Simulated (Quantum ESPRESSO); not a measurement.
# How the atoms sit in PdP₂

PdP₂ (space group C2/c, No. 15); a = 6.776 Å, b = 5.850 Å, c = 5.859 Å and β = 122.0°. The picture shows the structure after relaxing cell and atoms with PBEsol in Quantum ESPRESSO.

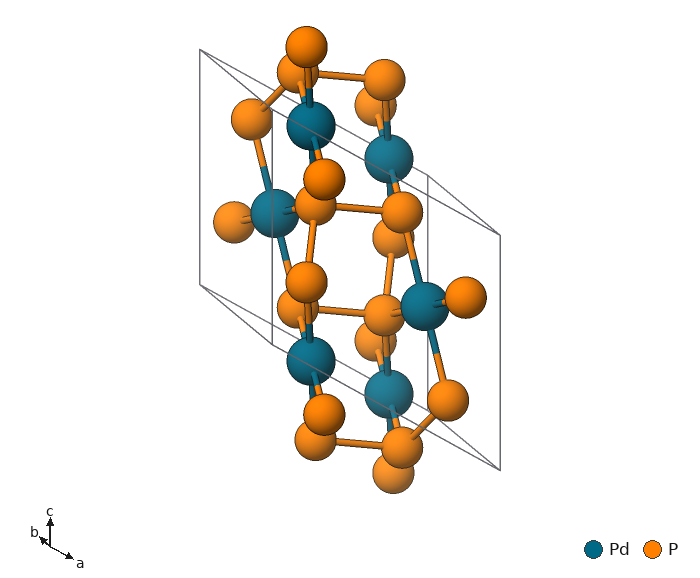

Thin lines mark the conventional cell. Atoms beyond the cell are drawn where they complete the neighbours of those inside.

Each Pd has four P neighbours, 2.33 Å away, in a flat square. Each P is bound to two P and two Pd. The bonds link all atoms into one three-dimensional net.

The conventional cell holds 4 formula units in 196.9 Å³, which makes a density of 5.68 g/cm³. Whether PdP₂ takes this structure at room conditions isn't tested here.

Run time: 5.3 min on 4 MPI ranks of Arm Neoverse V2, shared host (Quantum ESPRESSO's pw.x, cell relaxation, PBEsol, P2Pd, 6 atoms, k-mesh 6×6×4, cutoff 612.3 eV).

[This study's Quantum ESPRESSO runs used version 7.5.]
